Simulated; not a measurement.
## Moving the knobs of a GW run on SiO2 (Stishovite)

Aim: change settings of a G0W0 run on SiO2 (Stishovite) and see what moves.

Program: an electronic-structure code. Level of theory: G0W0 on PBE, plane waves, PAW. Results are calculated unless marked as measured.

## Step 1: The starting structure

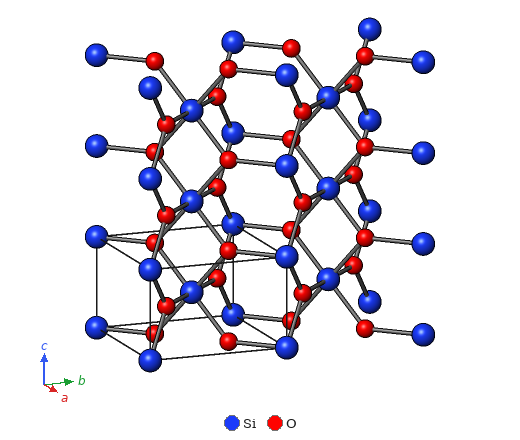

The cell as given, slightly off an axis (silicon blue, oxygen red). 1×2×3 cells are drawn. Some periodic images of atoms are drawn too.

The cell and positions come from the Crystallography Open Database and are kept as given unless a step says otherwise. The default PAW set here is soft_2. Its files were made with PBE.

## Step 2: The base run: 4×4×6 mesh, 60 empty bands, screening to 69 eV

G0W0 replaces the xc potential by the self-energy, built once from these orbitals. Only a window of levels is corrected, while the sums run over the empty bands that the input names.

Input file input.yaml:

```yaml
crystal:
  lattice:
    - [4.1773, 0.0, 0.0]
    - [0.0, 4.1773, 0.0]
    - [0.0, 0.0, 2.6652]
  atoms:
    - { symbol: Si, position: [0.0, 0.0, 0.0] }
    - { symbol: Si, position: [0.5, 0.5, 0.5] }
    - { symbol: O, position: [0.3059, 0.3059, 0.0] }
    - { symbol: O, position: [0.1941, 0.8059, 0.5] }
    - { symbol: O, position: [0.6941, 0.6941, 0.0] }
    - { symbol: O, position: [0.8059, 0.1941, 0.5] }
kpoints:
  mp_grid: { grid: [4, 4, 6] }
hamiltonian:
  xc: pbe
scf:
  occupations: { method: fixed }
gw:
  n_empty_bands: 60
  ecut_chi: 69
  qp_bands: [v2, c2]
  qp_kpoints: band_edges
  screening: { model: contour_deformation }
```

Command:

```sh
$ dft run input.yaml --threads 3 --pin off --max-ram 92160MiB --backend cuda --events-out ev --progress --plain --runs-dir out --devices 1 --max-vram 13GiB
```

Numbers of over 12 decimals in the logs are rounded to 6 here.

The log of the run:

```text
GPUs: using 1 of 1 available (devices: 1).
Engine: dft, x86_64-unknown-linux-gnu
Pseudopotentials: kind: paw
Pseudopotential: Si, paw, valence charge 4, recommended cutoff 420 eV (normal), Si.paw
Pseudopotential: O, paw, valence charge 6, recommended cutoff 420 eV (normal), O.paw
Functional definition: PBE
  parameter kappa = 0.804
  parameter beta = 0.066725
  exchange = pbe_x(kappa = kappa, mu = beta*pi^2/3)
  correlation = pbe_c(beta = beta)
device memory: the entry about to start is reckoned to put 0.6 GiB on a device that reports 48.8 GiB free (of which the cap on the GPU budget leaves the run 13.0 GiB)
GPU FFT provider: cuFFT
GPU libraries: cuBLAS 13.8.2, cuFFT 12.4.0, cuSOLVER 12.3.4
Crystal: 6 atoms, lattice volume = 46.507 Å³
Basis set: ecut = 420 eV, 913 PW (Γ)
Bands: 22, of which v1, the nominal top of the filled ones, is band 16 counted from 1 (15 counted from 0)
Symmetry: 16 space group operations
Space group: P42/mnm (ITA 136), of the structure as read, at distance tolerance 3.6e-5 Å
k-points: 24 of 96
Non-local potential: Si, projectors of the file, l = 0: 2, l = 1: 2, l = 2: 2
Non-local potential: O, projectors of the file, l = 0: 2, l = 1: 2, l = 2: 1
PAW form: soft (Blöchl's): semilocal exchange-correlation on the pseudo side does not see the compensation charge
PAW one-centre angular grid: Si, 110 points (default); XC on 64 Gauss nodes
PAW one-centre angular grid: O, 110 points (default); XC on 64 Gauss nodes
Initial density: superposition of atomic densities (neutral atoms: chi_scale 0, normalization atom), corrected by the library's trained network
Initial wavefunctions: pseudopotential atomic-orbital guess
GPU buffer pool allocated for 16200 grid points (all kernels)
GPU transforms: local potential and band sums: pruned to the plane-wave sphere, on 27×27×18
Functional: x = pbe(κ = 0.804, μ = 0.219515), c = pbe(β = 0.066725)
SCF iter   1: F=—  HF=-3546.960165 eV  |F-HF|=—  |Δ(HF+E_count)|=         —  Δρ=3.22e-3  dr2=1.73e-3  ethr=1.77e-3  ⟨swp⟩=4.2  Hψ=2502  notcnv=0  defer=94
preconditioner: auto → none  [insulator: Δε(μ)=5.641 eV  Ē_g=18.848 eV  n_scr=10 (ndim 8)  ℏωp=30.8 eV  f_vac=0.000  ε∞_Penn≈3.7]
SCF iter   2: F=—  HF=-3546.960659 eV  |F-HF|=—  |Δ(HF+E_count)|=   4.95e-4  Δρ=1.43e-3  dr2=2.61e-4  ethr=5.39e-6  ⟨swp⟩=2.4  Hψ=1140  notcnv=0  defer=96
SCF iter   3: F=—  HF=-3546.960780 eV  |F-HF|=—  |Δ(HF+E_count)|=   1.20e-4  Δρ=6.03e-4  dr2=4.34e-5  ethr=8.16e-7  ⟨swp⟩=2.1  Hψ=794  notcnv=0  defer=96
SCF iter   4: F=—  HF=-3546.960824 eV  |F-HF|=—  |Δ(HF+E_count)|=   4.47e-5  Δρ=6.15e-5  dr2=5.07e-7  ethr=1.36e-7  ⟨swp⟩=2.0  Hψ=863  notcnv=0  defer=88
iter 5 did not close the SCF: its close was put off for the readings that it lacked (scf_convergence_deferred on its scf_iter line)
[...]
E_band       = 67.134350
  E_kinetic    = 816.382400
  E_local      = -1217.962857  (includes V_loc(G=0)·N_el)
  E_nonlocal   = 236.765259
  E_hartree    = 432.623917
  E_xc         = -412.517689
  E_vxc        = -480.379695  (∫ρ·V_xc dr)
  E_paw        = -1662.071439  (= ΣΔE_a)
  E_vpaw       = -152.928590  (= ΣTr[D̂ρ^β])
  E_aug_tail   = 0.010138  (compensation charges beyond the density's cutoff)
  E_ewald      = -1740.190554
  E_smearing   = -0.000000  (= −TS)
  E_closure    = -0.000000  (closes the sum)
  Σ components = -3546.960825   (vs F -3546.960825, Δ=0.00e0)
--- Band table (eV; the first three rows and the last of 24) ---
  k-point 0: bands = [... 12 lower, 8.1107, 9.7315, 9.7315, 10.6142, 16.2519, 17.3547, 19.1612, 19.1612, ... 2 higher]
  k-point 1: bands = [... 12 lower, 6.9801, 9.4549, 9.4549, 10.2726, 17.3957, 19.1473, 20.6371, 20.6371, ... 2 higher]
  k-point 2: bands = [... 12 lower, 5.8998, 8.6345, 8.6345, 9.1846, 18.6231, 20.9933, 21.4511, 22.9801, ... 2 higher]
  k-point 23: bands = [... 12 lower, 8.8528, 8.8528, 9.0545, 9.0545, 17.8307, 17.8307, 21.6732, 21.6732, ... 2 higher]
--- G₀W₀: contour deformation, 5 samples at zero and on the imaginary axis and 2 off it, 96 q-points, 60 empty bands' worth ---
  eigenvalues of the whole cell's RPA ε∞ on this k-mesh (on a slab, of 1 + 4πα/V) = 3.2742, 3.2742, 3.4442; static W/v taken at q = 0 is 0.300020
  gw.qp_kpoints: band_edges: 5 of 24 stored k-points solved, in 1 pass; an edge of the gap read off the rows below is read off those points alone
    valence top: of the k-points left out ik 5 came nearest to being solved in a further pass, in band 16 (counted from 1, as in the quasiparticle table): it holds the edge there only if its correction is more favourable than any solved in that band by at least 0.597 eV; those differ by 0.385 eV
    conduction bottom: of the k-points left out ik 12 came nearest to being solved in a further pass, in band 17 (counted from 1, as in the quasiparticle table): it holds the edge there only if its correction is more favourable than any solved in that band by at least 1.176 eV; those differ by 0.271 eV
    ik  band        ε_KS         Σx   Σc(E_QP)       V_xc       Z   E_QP_lin       E_QP  E_QP is
     0    15      9.7315   -27.7896     4.8947   -22.0646  0.8221     8.8973     8.9013  root
     0    16     10.6142   -28.2681     5.1340   -22.2747  0.8201     9.7504     9.7547  root
     0    17     16.2519   -13.8161    -4.1917   -19.8111  0.8536    18.0695    18.0552  root
     0    18     17.3547    -7.7363    -4.2175   -13.5785  0.8649    18.9909    18.9794  root
     1    15      9.4549   -27.5872     4.9360   -21.7615  0.8210     8.5605     8.5652  root
     1    16     10.2726   -27.9537     5.1574   -21.8615  0.8193     9.3324     9.3377  root
     1    17     17.3957   -14.1527    -4.1983   -20.4250  0.8481    19.4900    19.4696  root
     1    18     19.1473    -9.3134    -4.3768   -15.6869  0.8537    21.1644    21.1441  root
[...]
23    15      9.0545   -27.4394     5.2921   -21.0266  0.8147     7.9254     7.9338  root
    23    16      9.0545   -27.4394     5.2921   -21.0266  0.8147     7.9254     7.9338  root
    23    17     17.8307   -11.7729    -4.2426   -18.0596  0.8541    19.8943    19.8748  root
    23    18     17.8307   -11.7729    -4.2426   -18.0596  0.8541    19.8943    19.8748  root
[key lines of the parts left out:]
SCF converged after 6 iterations
Free energy (F): -3546.960825 eV
Fermi energy:    10.614220 eV
```

Wall time 12 s (1 × NVIDIA H100 80GB HBM3 (shared by 6 runs) with 3 threads of AMD EPYC 7R13 (Zen 3), shared host); peak memory 0.99 GiB; 11 s of CPU time.

Numbers from this step:

* bands summed: 76
* RPA ε∞ on this mesh (eigenvalues): 3.274, 3.274, 3.444
* plane waves in the screening matrix: 67
* q-points in the mesh: 96
* G0W0 gap on the mesh: 8.301 eV
* k of the valence top: 0, 0, 0
* k of the conduction bottom: 0, 0, 0
* starting gap on the mesh: 5.638 eV
* Z at the valence top: 0.8201
* Z at the conduction bottom: 0.8536
* least direct G0W0 gap on the computed points: 8.301 eV

The gap on the mesh goes from 5.64 eV to 8.30 eV, a correction of +2.66 eV. Between the two edge states, bare exchange in place of the xc potential would open the gap by 11.99 eV, and correlation takes back 9.33 eV.

## Step 3: Variant: guard bands

Changes to input.yaml since step 2:

```diff
@@ -19,4 +19,4 @@
 gw:
-  n_empty_bands: 60
-  ecut_chi: 69
+  n_empty_bands: 75
+  ecut_chi: 80
   qp_bands: [v2, c2]
@@ -24 +24,2 @@
   screening: { model: contour_deformation }
+  n_guard_bands: 12
```

The log of the run:

```text
GPUs: using 1 of 1 available (devices: 1).
[...]
GPU FFT provider: cuFFT
GPU libraries: cuBLAS 13.8.2, cuFFT 12.4.0, cuSOLVER 12.3.4
Crystal: 6 atoms, lattice volume = 46.507 Å³
Basis set: ecut = 420 eV, 913 PW (Γ)
Bands: 22, of which v1, the nominal top of the filled ones, is band 16 counted from 1 (15 counted from 0)
[... 1 set-up line as in the run before ...]
[...]
k-points: 24 of 96
[...]
GPU buffer pool allocated for 16200 grid points (all kernels)
[...]
SCF iter   1: F=—  HF=-3546.960165 eV  |F-HF|=—  |Δ(HF+E_count)|=         —  Δρ=3.22e-3  dr2=1.73e-3  ethr=1.77e-3  ⟨swp⟩=4.2  Hψ=2502  notcnv=0  defer=94
[...]
SCF iter   6: F=-3546.960825 eV  HF=-3546.960825 eV  |F-HF|=1.62e-10  |Δ(HF+E_count)|=   1.57e-8  Δρ=8.61e-7  dr2=1.01e-10  ethr=3.47e-11  ⟨swp⟩=6.9  Hψ=2369  notcnv=0
SCF 1 converged in 6 iterations: F = -3546.960825 eV  dr2 = 1.01e-10
[...]
NSCF: frozen V_eff on 24 k-points, pencils in batches of 32, up to order 88
[...]
NSCF: frozen V_eff on 24 k-points
G₀W₀ screening: q 1/24
[... further progress lines ...]
SCF converged after 6 iterations
Free energy (F): -3546.960825 eV
[...]
Internal energy: -3546.960825 eV  (E = F + TS)
E sigma→0 (E₀):  -3546.960825 eV
Fermi energy:    10.614220 eV
[...]
--- Band table (eV; the first three rows and the last of 24) ---
  k-point 0: bands = [... 12 lower, 8.1107, 9.7315, 9.7315, 10.6142, 16.2519, 17.3547, 19.1612, 19.1612, ... 2 higher]
  k-point 1: bands = [... 12 lower, 6.9801, 9.4549, 9.4549, 10.2726, 17.3957, 19.1473, 20.6371, 20.6371, ... 2 higher]
  k-point 2: bands = [... 12 lower, 5.8998, 8.6345, 8.6345, 9.1846, 18.6231, 20.9933, 21.4511, 22.9801, ... 2 higher]
  k-point 23: bands = [... 12 lower, 8.8528, 8.8528, 9.0545, 9.0545, 17.8307, 17.8307, 21.6732, 21.6732, ... 2 higher]
[...]
bands read: the sum over 91 bands ends inside a degenerate multiplet in 15 slots, whose members it reads at an even weight; the widest, k=0: bands 91 to 92 (counted from 1) at 1/2 each
[...]
0    15      9.7315   -27.7896     4.8449   -22.0646  0.8200     8.8470     8.8514  root
     0    16     10.6142   -28.2681     5.0912   -22.2747  0.8179     9.7072     9.7120  root
     0    17     16.2519   -13.8161    -4.2380   -19.8111  0.8518    18.0224    18.0090  root
     0    18     17.3547    -7.7363    -4.3179   -13.5785  0.8638    18.8890    18.8789  root
     1    15      9.4549   -27.5872     4.8855   -21.7615  0.8190     8.5096     8.5148  root
     1    16     10.2726   -27.9537     5.1148   -21.8615  0.8172     9.2893     9.2951  root
     1    17     17.3957   -14.1527    -4.2605   -20.4250  0.8462    19.4265    19.4075  root
     1    18     19.1473    -9.3134    -4.4848   -15.6869  0.8521    21.0541    21.0360  root
[...]
23    15      9.0545   -27.4394     5.2470   -21.0266  0.8130     7.8797     7.8887  root
    23    16      9.0545   -27.4394     5.2470   -21.0266  0.8130     7.8797     7.8887  root
    23    17     17.8307   -11.7729    -4.3274   -18.0596  0.8525    19.8078    19.7900  root
    23    18     17.8307   -11.7729    -4.3274   -18.0596  0.8525    19.8078    19.7900  root
```

The job ended after 14 s (1 × NVIDIA H100 80GB HBM3 (shared by 6 runs) with 3 threads; peak memory 1 GiB; 9.4 s of CPU time).

The G0W0 gap on the mesh is 8.297 eV.

Against the base:

| setting | base | variant |
| --- | --- | --- |
| empty bands | 60 | 75 |
| screening cutoff (eV) | 69 | 80 |
| n guard bands | - | 12 |

| quantity | variant | base |
| --- | --- | --- |
| starting gap on the mesh | 5.638 | 5.638 |
| G0W0 gap on the mesh | 8.297 | 8.301 |
| least direct G0W0 gap on the computed points | 8.297 | 8.301 |
| Z at the valence top | 0.818 | 0.820 |
| Z at the conduction bottom | 0.852 | 0.854 |

## Step 4: Outcome

| Item | Value |
| --- | --- |
| base | 8.30 eV, 12 s |
| guard bands | 8.30 eV, 14 s |

**Reading.** Guard bands: the gap moves by −0.004 eV. The variant differs from the base in empty bands, screening cutoff and n guard bands together, so the change can't be laid to one of them. All runs here use a coarse mesh and modest cutoffs; they test settings and are not final values. The 4×4×6 mesh is coarse for this cell (its supercell is 16 Å along the shortest edge). The RPA ε∞ on it, from the PBE start, is 3.27 and 3.44; such meshes misread the long-range screening, most where the gap is narrow.

[Paths, hosts, dates, memory and timing lines, banners, echoed tables and standing remarks are left out of the program output.]

[Logs are printed without paths, hosts, clocks, repeated set-up lines and the standing remarks that a program may print on its own settings, such as how far it seeks lower states.]

[Runs of the session that timed out or met a known fault of the program may be left out.]

[Cells called generated may have been cut or substituted from an entry of the Crystallography Open Database or the Materials Project.]

[Hosts, paths, dates, database ids (printed as entryN), source tags and the programs' standing remarks are cut or masked in the printed files.]
